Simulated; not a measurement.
# C2H3O2 radical: functionals against CCSD(T) at one geometry

The atoms stand at a structure displaced at random from a GFN2-xTB minimum. How far do the functionals agree with CCSD(T) there?

Method: single points in def2-TZVPP; program: unnamed code, Gaussian basis.

Cores are frozen in the correlated methods. Orbitals are unrestricted.

## 1. Starting geometry

SMILES `CC([O])=O`, 7 atoms, charge 0, spin multiplicity 2.

Atoms are counted from 1 here; the program's logs count them from 0.

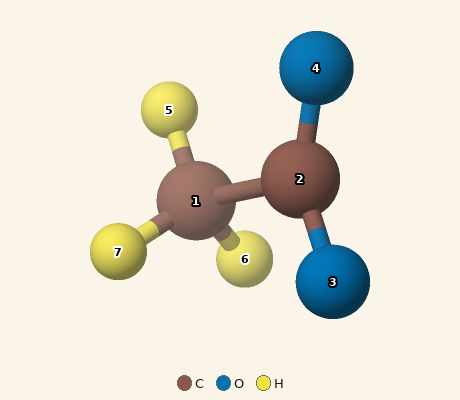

The starting geometry (carbon brown, oxygen blue, hydrogen yellow); atoms are numbered from 1 in the order of the file.

As a file:

```
C    -0.23590    0.64590   -0.18850
C     0.31480   -0.91000    0.23090
O     1.08170   -0.80430    1.15460
O    -0.20860   -1.71140   -0.47800
H    -0.89700    0.52520   -0.99420
H    -0.63620    1.04960    0.70480
H     0.69920    1.14470   -0.47870
```

## 2. CCSD(T)/def2-TZVPP

run/in.yaml

```yaml
crystal:
  periodic: [false, false, false]
  atoms:
    - {symbol: C, position_ang: [-0.235900, 0.645900, -0.188500]}
    - {symbol: C, position_ang: [0.314800, -0.910000, 0.230900]}
    - {symbol: O, position_ang: [1.081700, -0.804300, 1.154600]}
    - {symbol: O, position_ang: [-0.208600, -1.711400, -0.478000]}
    - {symbol: H, position_ang: [-0.897000, 0.525200, -0.994200]}
    - {symbol: H, position_ang: [-0.636200, 1.049600, 0.704800]}
    - {symbol: H, position_ang: [0.699200, 1.144700, -0.478700]}
basis:
  gaussian: {orbitals: def2-TZVPP}
magnetization: {spin_polarized: true, initial_magnetization: 1}
correlation: {method: ccsd_t}
scf: {omitted_lower_state_checks: [cluster_reference]}
```

No record of the launch command was kept for these runs.

What it wrote (excerpt; [...] marks lines left out):

```text
Functional definition: HF
  name "HF"
  cite "Fock, Z. Phys. 61, 126 (1930) doi:10.1007/BF01340294"
  parent pbe
[...]
1022 factors; integrals over basis functions are off by at most 9.1e-4 eV
[...]
mean field -6183.41852038 eV, -227.2364393522 hartree, gradient 8.9e-6 eV, S^2 0.786421; 10 other end points of the search recorded, 0 dependent functions left out
4 core orbitals not correlated: weight in the atoms' cores, before any rotation towards them, 1.000 or more for the frozen orbitals, at most 0.000 for the correlated occupied ones
reference -6183.41852038 eV, -227.2364393522 hartree; 12, 11 occupied and 150, 151 virtual orbitals, 1022 factors
second order -20.54145390 eV of doubles, -0.00000000 eV of singles
cycle   1  -20.40981180 eV  change    1.3e-1 eV  update   1.3e-1
[...]
cycle  16  -21.42682855 eV  change   -4.3e-6 eV  update   2.7e-5
perturbative correction -0.99675954 eV, -0.0366302373 hartree
Total energy: -6205.84210846 eV, -228.0604910152 hartree
Checks for a lower state left out: cluster_reference
```

Wall time 28 s (8 threads, shared host); peak memory 3.7 GiB.

## 3. PBE0-D4/def2-TZVPP

run/in.yaml: that of step 2 with these lines changed.

```diff
@@ -13,3 +13,3 @@
 magnetization: {spin_polarized: true, initial_magnetization: 1}
-correlation: {method: ccsd_t}
-scf: {omitted_lower_state_checks: [cluster_reference]}
+hamiltonian: {xc: pbe0, dispersion: d4}
+output: {forces: true, orbitals: {seedname: orbitals}}
```

The log in run was not kept; the run's report gives a total energy of -6210.872034 eV.

Run time: 1.4 s. Hardware: 8 threads, shared host; peak memory 0.36 GiB.

## 4. wB97M-V/def2-TZVPP

run/in.yaml: that of step 3 with these lines changed.

```diff
@@ -13,3 +13,3 @@
 magnetization: {spin_polarized: true, initial_magnetization: 1}
-hamiltonian: {xc: pbe0, dispersion: d4}
-output: {forces: true, orbitals: {seedname: orbitals}}
+hamiltonian: {xc: {name: wB97M-V}}
+output: {forces: true}
```

What it wrote (excerpt; [...] marks lines left out):

```text
Functional definition: wB97M-V
  name "wB97M-V"
  cite "Mardirossian & Head-Gordon, J. Chem. Phys. 144, 214110 (2016) doi:10.1063/1.4952647"
  cite "Becke, J. Chem. Phys. 107, 8554 (1997) doi:10.1063/1.475007"
  cite "Vydrov & Van Voorhis, J. Chem. Phys. 133, 244103 (2010) doi:10.1063/1.3521275"
  # Of w^i u^j: cxij and so on, Table III.
[...]
  gx(w, u) = 1 - cx + cx01*u + cx10*w
  gss(w, u) = css00 + css04*u^4 + css10*w + css20*w^2 + css43*w^4*u^3
  gos(w, u) = cos00 + cos10*w + (cos20 + cos21*u)*w^2 + (cos60 + cos61*u)*w^6
[...]
      + integral(e_c_pw_mod_opposite_spin*gos(b97_w_opposite, b97_u_opposite)) + vv10(b, c)
839 factors; their error is unknown
195 factors; integrals over basis functions are off by at most 1.2e-5 eV
[...]
mean field -6215.47546540 eV, -228.4145103529 hartree, gradient 4.6e-5 eV, S^2 0.755860; 4 other end points of the search recorded, 0 dependent functions left out
[...]
reference -6215.47549918 eV, -228.4145115941 hartree; 16, 15 occupied and 150, 151 virtual orbitals, 839 factors
Total energy: -6215.47549918 eV, -228.4145115941 hartree
Atom 0 at    -0.235900     0.645900    -0.188500 Å, force     1.726714     0.298044    -0.184753 eV/Å
Atom 1 at     0.314800    -0.910000     0.230900 Å, force     0.398775     0.351502     0.843861 eV/Å
Atom 2 at     1.081700    -0.804300     1.154600 Å, force     0.403698     0.333432     0.442804 eV/Å
Atom 3 at    -0.208600    -1.711400    -0.478000 Å, force    -0.804165    -0.907283    -1.158335 eV/Å
Atom 4 at    -0.897000     0.525200    -0.994200 Å, force    -0.879015    -0.125111    -0.798293 eV/Å
Atom 5 at    -0.636200     1.049600     0.704800 Å, force    -0.428346     0.241461     0.714752 eV/Å
Atom 6 at     0.699200     1.144700    -0.478700 Å, force    -0.417661    -0.192044     0.139964 eV/Å
Dipole moment:    -0.198520     0.558515    -0.170191 e Å
```

Run time: 3.9 s. Hardware: 8 threads, shared host; peak memory 0.54 GiB.

## 5. r2SCAN-D4/def2-TZVPP

run/in.yaml: that of step 4 with these lines changed.

```diff
@@ -13,3 +13,3 @@
 magnetization: {spin_polarized: true, initial_magnetization: 1}
-hamiltonian: {xc: {name: wB97M-V}}
+hamiltonian: {xc: r2scan, dispersion: d4}
 output: {forces: true}
```

The log in run was not kept; the run's report gives a total energy of -6214.727190 eV.

Wall time 1.4 s (8 threads, shared host); peak memory 0.27 GiB.

## 6. PBE-D4/def2-TZVPP

run/in.yaml: that of step 5 with these lines changed.

```diff
@@ -13,3 +13,3 @@
 magnetization: {spin_polarized: true, initial_magnetization: 1}
-hamiltonian: {xc: r2scan, dispersion: d4}
+hamiltonian: {xc: pbe, dispersion: d4}
 output: {forces: true}
```

The log in run was not kept; the run's report gives a total energy of -6211.113422 eV.

Wall time 0.96 s (8 threads, shared host); peak memory 0.25 GiB.

## 7. r2SCANh-D4/def2-TZVPP

run/in.yaml: that of step 6 with these lines changed.

```diff
@@ -13,3 +13,3 @@
 magnetization: {spin_polarized: true, initial_magnetization: 1}
-hamiltonian: {xc: pbe, dispersion: d4}
+hamiltonian: {xc: {name: r2SCANh}, dispersion: d4}
 output: {forces: true}
```

The log in run was not kept; the run's report gives a total energy of -6214.246652 eV.

It took 1.4 s on 8 threads, shared host; peak memory 0.42 GiB.

## 8. r2SCAN0-D4/def2-TZVPP

run/in.yaml: that of step 7 with these lines changed.

```diff
@@ -13,3 +13,3 @@
 magnetization: {spin_polarized: true, initial_magnetization: 1}
-hamiltonian: {xc: {name: r2SCANh}, dispersion: d4}
+hamiltonian: {xc: {name: r2SCAN0}, dispersion: d4}
 output: {forces: true}
```

The log in run was not kept; the run's report gives a total energy of -6213.559486 eV.

Run time: 1.9 s. Hardware: 8 threads, shared host; peak memory 0.43 GiB.

## 9. Comparison

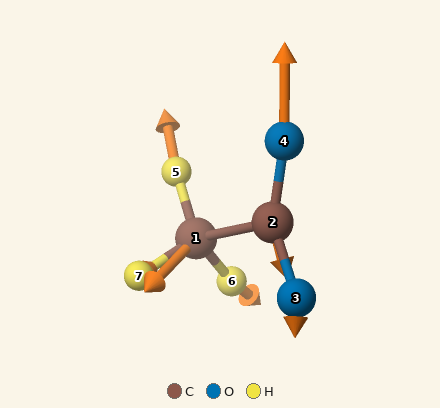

Forces at wB97M-V; the longest arrow is 1.76 eV/Å.

| method | RMS force component (eV/Å) | dipole (D) |
| --- | --- | --- |
| PBE0-D4 | 0.695 | 2.90 |
| wB97M-V | 0.683 | 2.96 |
| r2SCAN-D4 | 0.769 | 2.80 |
| PBE-D4 | 1.021 | 2.67 |
| r2SCANh-D4 | 0.684 | 2.88 |
| r2SCAN0-D4 | 0.607 | 2.99 |

Energy less the free neutral atoms in their ground states at the same level (atoms from separate runs):

Differences are taken before rounding.

| method | rung | energy less atoms (eV) | from CCSD(T) (eV) |
| --- | --- | --- | --- |
| PBE-D4 | GGA | -31.132 | -2.682 |
| r2SCAN-D4 | meta-GGA | -30.046 | -1.596 |
| PBE0-D4 | hybrid | -29.777 | -1.327 |
| r2SCANh-D4 | hybrid | -29.595 | -1.145 |
| r2SCAN0-D4 | hybrid | -28.943 | -0.493 |
| wB97M-V | range-separated hybrid | -29.526 | -1.076 |
| Hartree-Fock | wavefunction | -19.614 | +8.836 |
| MP2 | wavefunction | -28.848 | -0.398 |
| CCSD | wavefunction | -27.718 | +0.731 |
| CCSD(T) | wavefunction | -28.450 | 0 |

Times, from a shared host:

| method | time |
| --- | --- |
| CCSD(T) | 28 s |
| PBE0-D4 | 1.4 s |
| wB97M-V | 3.9 s |
| r2SCAN-D4 | 1.4 s |
| PBE-D4 | 0.96 s |
| r2SCANh-D4 | 1.4 s |
| r2SCAN0-D4 | 1.9 s |

## 10. Results

| quantity | value |
| --- | --- |
| energy less free atoms, CCSD(T)/def2-TZVPP | -28.450 eV |
| RMS force component | 0.607 to 1.021 eV/Å over the methods |
| HOMO and LUMO, PBE0-D4 | -8.41 and -4.96 eV |
| T1 diagnostic | 0.070 |

In words: Against CCSD(T) the functionals' energies less atoms differ by -2.682 to -0.493 eV, PBE-D4 by -2.682 eV. A larger basis would deepen the CCSD(T) value, while the functionals are nearly converged already, so the order here is not reliable. No sound CCSD(T) forces are at hand. Among the functionals the RMS force differs by up to 68 %. The T1 diagnostic is large here, over the usual mark for main-group molecules (transition-metal compounds often pass it harmlessly), so CCSD(T) itself may be off.
